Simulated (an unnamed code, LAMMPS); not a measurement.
**Liquid acetonitrile at 298 K (114 atoms): cost and accuracy of settings**

One fixed geometry of liquid acetonitrile at 298 K (114 atoms) is solved on a ladder of settings. A setting counts as converged where the r.m.s. difference of forces stays under 1 % of the r.m.s. force.

Program: the unnamed code. Level of theory: Kohn-Sham DFT, PBE+D4, PAW (set soft_2), plane waves. Results are calculated unless marked as measured.

### Step 1. Starting point

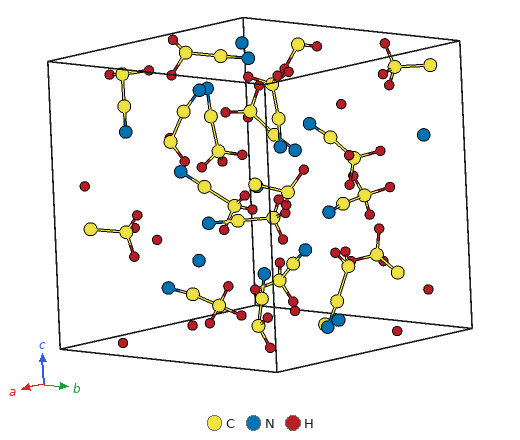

The cell as given, from a free direction (carbon yellow, nitrogen blue, hydrogen red). Bonds to atoms that aren't drawn are left out. Some periodic images of atoms are drawn too.

The cell holds 114 atoms: 38 C, 19 N and 57 H. Cell: a = 11.832 Å, b = 11.832 Å, c = 11.832 Å, α = 90.0°, β = 90.0°, γ = 90.0°. 19 acetonitrile placed at random, at 0.782 g/cm³; overlaps pushed apart, then 10 ps at 398 K with MMFF94 bonds, angles, torsions, charges and radii (Halgren, J. Comput. Chem. 17, 490 (1996)) in harmonic and 12-6 forms. Snapshot after 20 ps at 298 K and fixed volume.

Before any run, some limits are plain. The network of contacts between molecules at the start is that of the classical potential that made the cell, and needn't be the one that DFT or experiment would give. The density was typed from a rule of thumb and may lie off the real one at this temperature. Only the Γ point is sampled in the main run, in a cell whose shortest periodic width is 12 Å.

### Step 2. Making the structure

A classical potential supplies the starting structure, since it reaches far longer times than DFT.

This step: classical MD, MMFF94 bonds, angles, torsions, charges and radii (Halgren, J. Comput. Chem. 17, 490 (1996)) in harmonic and 12-6 forms (LAMMPS 22 Jul 2025 - Update 4).

Input file in.lmp:

```
# liquid acetonitrile
units real
atom_style full
boundary p p p
bond_style harmonic
angle_style harmonic
dihedral_style opls
improper_style harmonic
special_bonds lj 0 0 0.5 coul 0 0 0.75
read_data data.lmp
neigh_modify delay 0 every 1 check yes one 4000
comm_modify cutoff 12.0
timestep 0.5
thermo_style custom step time temp pe press density
thermo_modify norm yes
# push overlapping molecules apart
pair_style soft 2.6
pair_coeff * * 0.0
variable a equal ramp(1,60)
fix ad all adapt 1 pair soft a * * v_a
velocity all create 398 704968 mom yes dist gaussian
fix lim all nve/limit 0.03
fix lan all langevin 398 398 50 704969 zero yes
thermo 1000
run 3000 post no
unfix ad
pair_style lj/cut/coul/long 9.0
pair_modify mix arithmetic tail yes
pair_coeff 1 1 0.0678 3.3680   # C
pair_coeff 2 2 0.0678 3.5530   # C
pair_coeff 3 3 0.0721 3.3270   # N
pair_coeff 4 4 0.0216 2.5400   # H
kspace_style pppm 1.0e-4
thermo 100
# [... 16 lines left out ...]
compute msd all msd com yes
thermo 5000
fix md all nvt temp 298 298 100
run 20000 post no
print "== T298: mean square displacement over the hold $(c_msd[4]:%.2f) A^2"
unfix md
uncompute msd
write_dump all custom T298.dump id type xs ys zs modify sort id
```

Command:

```
$ lmp -in in.lmp -log none -nocite
```

Numbers of over 12 decimals in the logs are rounded to 6 here.

Log:

```text
LAMMPS (22 Jul 2025 - Update 4)
Reading data file ...
  orthogonal box = (0 0 0) to (11.83169 11.83169 11.83169)
  114 atoms
  orthogonal box = (0 0 0) to (11.83169 11.83169 11.83169)
  95 bonds
  133 angles
   Step          Time           Temp          PotEng         Press         Density
         0   0              398            0.10460528     3296.2642      0.78200083
      1000   500            349.7723       0.88694535     8093.7641      0.78200083
      2000   1000           451.39594      0.91292235     5713.3919      0.78200083
      3000   1500           373.67906      0.78362379     4838.8809      0.78200083
[... 30 lines left out ...]
   Step          Time           Temp          PotEng         Press         Density
[... 4 lines left out ...]
   Step          Time           Temp          PotEng         Press         Density
[... 2 lines left out ...]
     25000   24000          299.74573     -0.59578567    -5670.4708      0.78200083
     30000   29000          301.50729     -0.67030258    -5398.903       0.78200083
     35000   34000          282.49902     -0.51713615     9840.0315      0.78200083
     37000   36000          310.11026     -0.73517147    -2548.3242      0.78200083
== T298: mean square displacement over the hold 20.35 A^2
```

The input also reads data.lmp (atoms, bonds and types; not printed here).

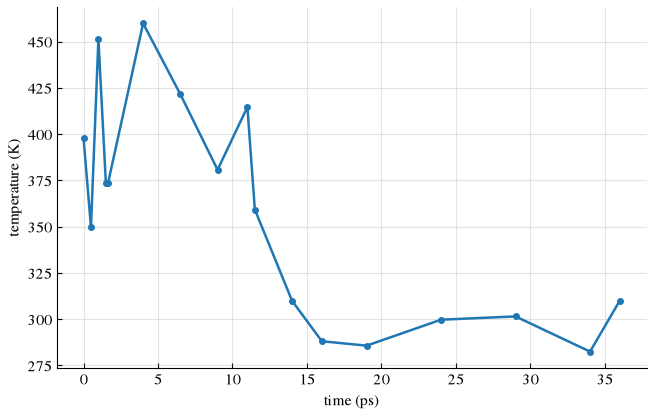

Temperature, plotted against time.

### Step 3. Plane-wave single point

This run is the reference for what follows, at a cutoff of 420 eV.

Input file input.yaml:

```yaml
crystal:
  lattice:
    - [11.83169, 0.0, 0.0]
    - [0.0, 11.83169, 0.0]
    - [0.0, 0.0, 11.83169]
  atoms:
    - { symbol: C, position: [0.69818, 0.46956, 0.14316] }
    - { symbol: C, position: [0.69827, 0.35033, 0.17308] }
    - { symbol: "N", position: [0.71458, 0.25314, 0.18973] }
    - { symbol: H, position: [0.61755, 0.4975, 0.0991] }
    - { symbol: H, position: [0.77017, 0.48913, 0.09461] }
    - { symbol: H, position: [0.70958, 0.5267, 0.2167] }
    - { symbol: C, position: [0.83513, 0.93612, 0.59591] }
    - { symbol: C, position: [0.94135, 0.88295, 0.63463] }
    - { symbol: "N", position: [0.02675, 0.83825, 0.6639] }
    - { symbol: H, position: [0.77212, 0.95705, 0.66656] }
    - { symbol: H, position: [0.78722, 0.88189, 0.54004] }
    - { symbol: H, position: [0.85594, 0.01475, 0.54514] }
    - { symbol: C, position: [0.93278, 0.86238, 0.14027] }
    - { symbol: C, position: [0.85601, 0.81326, 0.21926] }
    - { symbol: "N", position: [0.80348, 0.78177, 0.29485] }
    - { symbol: H, position: [0.97274, 0.94379, 0.18164] }
    - { symbol: H, position: [0.90022, 0.88264, 0.06063] }
    - { symbol: H, position: [0.00466, 0.80917, 0.12101] }
    - { symbol: C, position: [0.30225, 0.84932, 0.2908] }
    - { symbol: C, position: [0.32014, 0.95871, 0.24001] }
    - { symbol: "N", position: [0.33378, 0.05238, 0.21064] }
    - { symbol: H, position: [0.37558, 0.7948, 0.27541] }
    - { symbol: H, position: [0.22712, 0.81007, 0.25357] }
    - { symbol: H, position: [0.29429, 0.85796, 0.38094] }
    - { symbol: C, position: [0.66381, 0.72818, 0.92849] }
    - { symbol: C, position: [0.66892, 0.756, 0.81174] }
    - { symbol: "N", position: [0.68725, 0.77503, 0.71812] }
    - { symbol: H, position: [0.57755, 0.72803, 0.95821] }
    - { symbol: H, position: [0.70906, 0.79588, 0.97043] }
    - { symbol: H, position: [0.69648, 0.64872, 0.95297] }
    - { symbol: C, position: [0.96438, 0.52029, 0.75708] }
    - { symbol: C, position: [0.95178, 0.57542, 0.86474] }
    - { symbol: "N", position: [0.93493, 0.63719, 0.94151] }
    - { symbol: H, position: [0.9634, 0.58118, 0.69425] }
    - { symbol: H, position: [0.89906, 0.45808, 0.75568] }
    - { symbol: H, position: [0.04431, 0.47839, 0.7444] }
    - { symbol: C, position: [0.06199, 0.58371, 0.43855] }
    - { symbol: C, position: [0.18332, 0.59376, 0.42871] }
    - { symbol: "N", position: [0.28263, 0.61768, 0.41679] }
    - { symbol: H, position: [0.0386, 0.51465, 0.49769] }
    - { symbol: H, position: [0.01684, 0.56349, 0.36327] }
    - { symbol: H, position: [0.01455, 0.66068, 0.46627] }
    - { symbol: C, position: [0.15521, 0.83456, 0.91947] }
    - { symbol: C, position: [0.08641, 0.93733, 0.92353] }
    - { symbol: "N", position: [0.02932, 0.01665, 0.91755] }
    - { symbol: H, position: [0.24089, 0.85724, 0.90938] }
    - { symbol: H, position: [0.12752, 0.78029, 0.8475] }
    - { symbol: H, position: [0.14953, 0.78863, 0.99688] }
    - { symbol: C, position: [0.90347, 0.24181, 0.4114] }
    - { symbol: C, position: [0.9862, 0.15215, 0.42705] }
    - { symbol: "N", position: [0.04771, 0.0743, 0.42641] }
    - { symbol: H, position: [0.91265, 0.30421, 0.47651] }
    - { symbol: H, position: [0.81785, 0.2032, 0.41004] }
    - { symbol: H, position: [0.91178, 0.28138, 0.33078] }
    - { symbol: C, position: [0.10632, 0.21448, 0.12013] }
    - { symbol: C, position: [0.14019, 0.31126, 0.19123] }
    - { symbol: "N", position: [0.1602, 0.38916, 0.24806] }
    - { symbol: H, position: [0.07029, 0.24005, 0.0427] }
    - { symbol: H, position: [0.04423, 0.16245, 0.16802] }
    - { symbol: H, position: [0.17341, 0.16072, 0.0941] }
    - { symbol: C, position: [0.33374, 0.22784, 0.41485] }
    - { symbol: C, position: [0.36986, 0.12532, 0.4782] }
    - { symbol: "N", position: [0.40242, 0.04804, 0.52955] }
    - { symbol: H, position: [0.36225, 0.30362, 0.46129] }
    - { symbol: H, position: [0.24499, 0.22899, 0.38883] }
    - { symbol: H, position: [0.39123, 0.22758, 0.33989] }
    - { symbol: C, position: [0.37398, 0.8277, 0.63569] }
    - { symbol: C, position: [0.36837, 0.71768, 0.69792] }
    - { symbol: "N", position: [0.37534, 0.62981, 0.73925] }
    - { symbol: H, position: [0.29805, 0.88199, 0.6532] }
    - { symbol: H, position: [0.38935, 0.81638, 0.54421] }
    - { symbol: H, position: [0.44656, 0.87219, 0.66015] }
    - { symbol: C, position: [0.62946, 0.67566, 0.45487] }
    - { symbol: C, position: [0.71346, 0.58732, 0.45016] }
    - { symbol: "N", position: [0.77532, 0.50809, 0.44439] }
    - { symbol: H, position: [0.55673, 0.63771, 0.50406] }
    - { symbol: H, position: [0.5894, 0.67974, 0.37363] }
    - { symbol: H, position: [0.65744, 0.75784, 0.48227] }
    [... 30 atom lines left out ...]
    - { symbol: C, position: [0.29447, 0.51821, 0.99357] }
    - { symbol: C, position: [0.33822, 0.62832, 0.03585] }
    - { symbol: "N", position: [0.36729, 0.71891, 0.06288] }
    - { symbol: H, position: [0.20666, 0.52566, 0.97406] }
    - { symbol: H, position: [0.30126, 0.45796, 0.06332] }
    - { symbol: H, position: [0.33164, 0.48559, 0.91164] }
kpoints:
  mp_grid: { grid: [1, 1, 1] }
hamiltonian:
  xc: pbe
  dispersion: d4
scf:
  occupations: { method: fixed }
output:
  forces: true
  stress: true
  populations: true
  dos:
    method: { smearing: { sigma: 0.15 } }
    de: 0.1
    projected: { site_lists: { C: [C], H: [H], "N": ["N"] } }
  eigenvalues: true
  write_density: true
  write_potential: true
  volumetric_format: npy
  elf: true
```

Command:

```
$ dft run input.yaml --threads 4 --pin off --max-ram 8192MiB --backend cpu --events-out ev --progress --plain --runs-dir out
```

Log:

```text
Engine: dft, aarch64-unknown-linux-gnu
Pseudopotentials: kind: paw
Pseudopotential: C, paw, valence charge 4, recommended cutoff 420 eV (normal), C.paw
Pseudopotential: N, paw, valence charge 5, recommended cutoff 420 eV (normal), N.paw
Pseudopotential: H, paw, valence charge 1, recommended cutoff 420 eV (normal), H.paw
Functional definition: PBE
  parameter kappa = 0.804
  parameter beta = 0.066725
  exchange = pbe_x(kappa = kappa, mu = beta*pi^2/3)
  correlation = pbe_c(beta = beta)
Crystal: 114 atoms, lattice volume = 1656.305 Å³
Basis set: ecut = 420 eV, 32423 PW (Γ), exchange–correlation on 160×160×160 points (8 copies of the dense FFT grid, shifted against one another)
Bands: 266, of which v1, the nominal top of the filled ones, is band 152 counted from 1 (151 counted from 0)
Symmetry: 1 space group operations
Space group: P1 (ITA 1), of the structure as read, at distance tolerance 1.2e-4 Å
k-points: 1
Non-local potential: C, projectors of the file, l = 0: 2, l = 1: 2, l = 2: 1
Non-local potential: N, projectors of the file, l = 0: 2, l = 1: 2, l = 2: 1
Non-local potential: H, projectors of the file, l = 0: 2, l = 1: 1
PAW form: soft (Blöchl's): semilocal exchange-correlation on the pseudo side does not see the compensation charge
PAW one-centre angular grid: C, 110 points (default); XC on 64 Gauss nodes
PAW one-centre angular grid: N, 110 points (default); XC on 64 Gauss nodes
PAW one-centre angular grid: H, 110 points (default); XC on 64 Gauss nodes
Initial density: superposition of atomic densities (neutral atoms: chi_scale 0, normalization atom), corrected by the library's trained network
Initial wavefunctions: pseudopotential atomic-orbital guess
Functional: x = pbe(κ = 0.804, μ = 0.219515), c = pbe(β = 0.066725)
SCF iter   1: F=—  HF=-17736.779858 eV  |F-HF|=—  |Δ(HF+E_count)|=         —  Δρ=3.25e-3  dr2=2.43e-1  ethr=1.77e-3  ⟨swp⟩=5.0  Hψ=915  notcnv=0  defer=105
preconditioner: auto → Resta (q_TF=auto, 2.057 Å⁻¹)  ε∞=2.3  [insulator: Δε(μ)=5.916 eV  Ē_g=14.138 eV  n_scr=250 (ndim 8)  ℏωp=15.9 eV  f_vac=0.277  ε∞_Penn≈2.3]
SCF iter   2: F=—  HF=-17736.818796 eV  |F-HF|=—  |Δ(HF+E_count)|=   3.89e-2  Δρ=1.99e-3  dr2=8.32e-2  ethr=8.00e-5  ⟨swp⟩=2.0  Hψ=455  notcnv=0  defer=112
SCF iter   3: F=—  HF=-17736.826254 eV  |F-HF|=—  |Δ(HF+E_count)|=   7.46e-3  Δρ=1.07e-3  dr2=3.26e-2  ethr=2.74e-5  ⟨swp⟩=3.0  Hψ=316  notcnv=0  defer=112
SCF iter   4: F=—  HF=-17736.826873 eV  |F-HF|=—  |Δ(HF+E_count)|=   6.20e-4  Δρ=2.87e-4  dr2=2.44e-3  ethr=1.07e-5  ⟨swp⟩=3.0  Hψ=311  notcnv=0  defer=112
SCF iter   5: F=—  HF=-17736.826361 eV  |F-HF|=—  |Δ(HF+E_count)|=   5.12e-4  Δρ=2.28e-4  dr2=1.11e-3  ethr=8.04e-7  ⟨swp⟩=3.0  Hψ=316  notcnv=0  defer=112
SCF iter   6: F=—  HF=-17736.826154 eV  |F-HF|=—  |Δ(HF+E_count)|=   2.08e-4  Δρ=9.61e-5  dr2=1.76e-4  ethr=3.66e-7  ⟨swp⟩=2.0  Hψ=315  notcnv=0  defer=112
SCF iter   7: F=—  HF=-17736.826117 eV  |F-HF|=—  |Δ(HF+E_count)|=   3.63e-5  Δρ=2.51e-5  dr2=1.25e-5  ethr=5.80e-8  ⟨swp⟩=2.0  Hψ=312  notcnv=0  defer=112
SCF iter   8: F=—  HF=-17736.826266 eV  |F-HF|=—  |Δ(HF+E_count)|=   1.48e-4  Δρ=1.88e-5  dr2=7.16e-6  ethr=4.10e-9  ⟨swp⟩=2.0  Hψ=458  notcnv=0  defer=112
SCF iter   9: F=—  HF=-17736.826264 eV  |F-HF|=—  |Δ(HF+E_count)|=   1.26e-6  Δρ=4.73e-6  dr2=4.01e-7  ethr=2.35e-9  ⟨swp⟩=2.0  Hψ=309  notcnv=0  defer=112
SCF iter  10: F=—  HF=-17736.826265 eV  |F-HF|=—  |Δ(HF+E_count)|=   1.25e-7  Δρ=2.44e-6  dr2=1.25e-7  ethr=3.29e-11  ⟨swp⟩=21.0  Hψ=2647  notcnv=0
SCF iter  11: F=-17736.826265 eV  HF=-17736.826265 eV  |F-HF|=2.45e-8  |Δ(HF+E_count)|=   1.95e-9  Δρ=1.31e-6  dr2=3.57e-8  ethr=3.29e-11  ⟨swp⟩=9.0  Hψ=1246  notcnv=0
SCF 1 converged in 11 iterations: F = -17736.826265 eV  dr2 = 3.57e-8
  greatest PAW one-centre occupation: 0.845 electrons in one spin orbital (limit 2), on the N atom at site 80 (counted from 0), in its partial waves of l = 0
WARN: The input density's exchange-correlation potential varies sharply where the density is thin. Do not read a vacuum level from v_tot or v_xc, or from such a field of the output density. On a cell that repeats whose density bears no net charge and no dipole along the vacuum's axis use v_es (v_loc + v_h of the components); [...]
SCF converged after 11 iterations
Free energy (F): -17736.826265 eV
Harris-Foulkes:  -17736.826265 eV  (|F-HF|=2.45e-8)
Internal energy: -17736.826265 eV  (E = F + TS)
E sigma→0 (E₀):  -17736.826265 eV
Fermi energy:    -3.451118 eV
--- Per-component energies (eV) ---
  E_band       = -2665.294948
  E_kinetic    = 6585.901068
  E_local      = -19819.729294  (includes V_loc(G=0)·N_el)
  E_nonlocal   = 2050.150450
  E_hartree    = 6731.498862
  E_xc         = -3416.637636
  E_vxc        = -4280.619214  (∫ρ·V_xc dr)
  E_paw        = -6226.863768  (= ΣΔE_a)
  E_vpaw       = -663.919813  (= ΣTr[D̂ρ^β])
  E_aug_tail   = -0.075120  (compensation charges beyond the density's cutoff)
  E_ewald      = -3636.576009
  E_disp       = -4.494818  (pairwise vdW)
  E_smearing   = -0.000000  (= −TS)
  E_closure    = 0.000000  (closes the sum)
  Σ components = -17736.826265   (vs F -17736.826265, Δ=0.00e0)
--- Forces (eV/Å), atoms counted from 1 ---
  atom   1  C     -2.02183832     0.65878610     0.92709511
  atom   2  C      0.79593059    -1.62559363     0.11194565
  atom   3  N     -0.67095795     1.98324958    -0.14948482
  atom   4  H      0.99986706    -0.54692127     0.35805047
  atom   5  H      1.15702616     0.09014257    -1.32263814
  atom   6  H     -0.26704769    -0.53791716     0.12070715
  atom   7  C      0.02057695     1.37037570     0.50840676
  atom   8  C      1.46934203    -1.05849103     0.63170784
  atom   9  N     -2.57670053     1.36269524    -0.89209477
  atom  10  H      1.32351692    -0.24556089    -0.80908095
  atom  11  H      0.07577371    -0.56458203    -0.29363445
  atom  12  H     -0.10384343    -0.77942762     0.75225153
  atom  13  C      1.96898714     1.71849977     1.70043940
  atom  14  C      0.74723833     0.29407934    -0.28016388
[...]
atom 113  H      0.11559946    -0.25818326    -0.15913478
  atom 114  H      0.15230634     0.62962710     1.16738577
  max |Σ_I F_I| component: 1.28e-4 eV/Å
--- Stress (GPa, compression-positive) ---
       -0.688321       0.361158      -0.250924
        0.361158      -1.132136      -0.197112
       -0.250924      -0.197112       0.776040
  P = ⅓ Tr σ = -0.3481 GPa (-3.481 kbar)
--- Band table (eV) ---
  k-point 0: bands = ["-19.2515", "-18.9692", "-18.9529", "-18.8676", [... 250 levels ...], "7.7358", "7.7630", "7.7961", "7.8506", "7.8813", "7.9348", "7.9557", "8.0068", "8.0399", "8.0664", "8.1653", "8.1926"]
--- Löwdin populations: 114 sites ---
  site symbol       q [e]
     0      C      4.4879
     1      C      3.7662
     2      N      5.2315
[...]
113      H      0.7465
  spilling = 0.016078 (of n_electrons = 304.000000)
```

The job ended after 18 s (4 threads of Arm Neoverse V2, shared host; peak memory 1.6 GiB).

The program notes that the exchange-correlation potential is rough where the density is thin.

Read from the output:

```
free energy                                      : -17736.8263 eV
free energy per atom                             : -155.5862 eV/atom
SCF cycles                                       : 11
pressure                                         : -0.3481 GPa
r.m.s. force component                           : 1.004 eV/Å
longest force                                    : 6.552 eV/Å
Fermi energy                                     : -3.451 eV
gap (highest filled to lowest empty level) : 5.75 eV
spilling of the projection                       : 0.01608
```

The r.m.s. force component of 1.0 eV/Å and the pressure of -0.35 GPa set the scale for the differences below.

### Step 4. Functional r2SCAN+D4 (500 eV)

The meta-GGA r2SCAN uses the kinetic energy density as well as the density and its gradient. Besides, the parameters of the dispersion term change with the functional and the cutoff goes from 420 to 500 eV.

This step: Kohn-Sham DFT, r2SCAN+D4, PAW (set soft_2), plane waves (unnamed code).

input.yaml, as its differences from that of step 3:

```diff
@@ -10,3 +10,3 @@
 hamiltonian:
-  xc: pbe
+  xc: r2scan
   dispersion: d4
@@ -23,5 +23 @@
   eigenvalues: true
-  write_density: true
-  write_potential: true
-  volumetric_format: npy
-  elf: true
```

Log:

```text
[...]
Crystal: 114 atoms, lattice volume = 1656.305 Å³
Basis set: ecut = 500 eV, 42115 PW (Γ), exchange–correlation on 360×360×360 points (64 copies of the dense FFT grid, shifted against one another)
Bands: 266, of which v1, the nominal top of the filled ones, is band 152 counted from 1 (151 counted from 0)
Symmetry: 1 space group operations
[...]
k-points: 1
[...]
SCF iter   1: F=—  HF=-17781.606851 eV  |F-HF|=—  |Δ(HF+E_count)|=         —  Δρ=6.80e-3  dr2=8.74e-1  dr2_τ=1.15e1  ethr=1.77e-3  ⟨swp⟩=5.0  Hψ=911  notcnv=0  defer=108
[...]
SCF iter  10: F=—  HF=-17780.156317 eV  |F-HF|=—  |Δ(HF+E_count)|=   4.79e-6  Δρ=6.04e-6  dr2=7.97e-7  dr2_τ=8.76e-8  ethr=3.71e-10  ⟨swp⟩=3.0  Hψ=314  notcnv=0  defer=112
SCF iter  11: F=-17780.156317 eV  HF=-17780.156317 eV  |F-HF|=1.38e-7  |Δ(HF+E_count)|=   4.39e-7  Δρ=1.28e-6  dr2=4.50e-8  dr2_τ=5.56e-9  ethr=3.29e-11  ⟨swp⟩=16.0  Hψ=2213  notcnv=0
SCF 1 converged in 11 iterations: F = -17780.156317 eV  dr2 = 4.50e-8
[...]
SCF converged after 11 iterations
Free energy (F): -17780.156317 eV
[...]
Internal energy: -17780.156317 eV  (E = F + TS)
E sigma→0 (E₀):  -17780.156317 eV
Fermi energy:    -3.748463 eV
[...]
Σ components = -17780.156317   (vs F -17780.156317, Δ=0.00e0)
--- Forces (eV/Å), atoms counted from 1 ---
  atom   1  C     -1.99728871     0.85118598     0.90314119
  atom   2  C      0.98065975    -2.38819783     0.22180012
  atom   3  N     -0.83931275     2.90760174    -0.30779654
  atom   4  H      1.20818571    -0.64220887     0.47024718
[...]
atom 114  H      0.09149649     0.73546924     1.40594947
  max |Σ_I F_I| component: 2.19e-4 eV/Å
--- Stress (GPa, compression-positive) ---
       -1.936066       0.562672      -0.188925
        0.562672      -2.825832      -0.057676
       -0.188925      -0.057676      -0.631743
  P = ⅓ Tr σ = -1.7979 GPa (-17.979 kbar)
--- Band table (eV) ---
[...]
--- Löwdin populations: 114 sites ---
  site symbol       q [e]
     0      C      4.4817
     1      C      3.7569
     2      N      5.2487
[...]
113      H      0.7439
  spilling = 0.016138 (of n_electrons = 304.000000)
```

Run time: 49 s. Hardware: 4 threads; peak memory 4 GiB; 3.2 min of CPU time.

Forces differ from the reference by 310 meV/Å r.m.s., 31 % of their size; the pressure by -1.4 GPa and the gap by +0.54 eV. It took 49 s and 11 cycles; the reference's time can't be set against it, since the two runs asked for unlike analyses.

(Part 1 of 3 ends here.)

[Logs are printed without paths, hosts, clocks, repeated set-up lines and the standing remarks that a program may print on its own settings, such as how far it seeks lower states.]

[Hosts, paths, dates, database ids (printed as entryN), source tags and the programs' standing remarks are cut or masked in the printed files.]

[The MMFF94 radii named for the starting cell were scaled by 0.96; in molecules described by MMFF94, hydrogen bound to N, O or S took a small fixed 12-6 site in their place.]
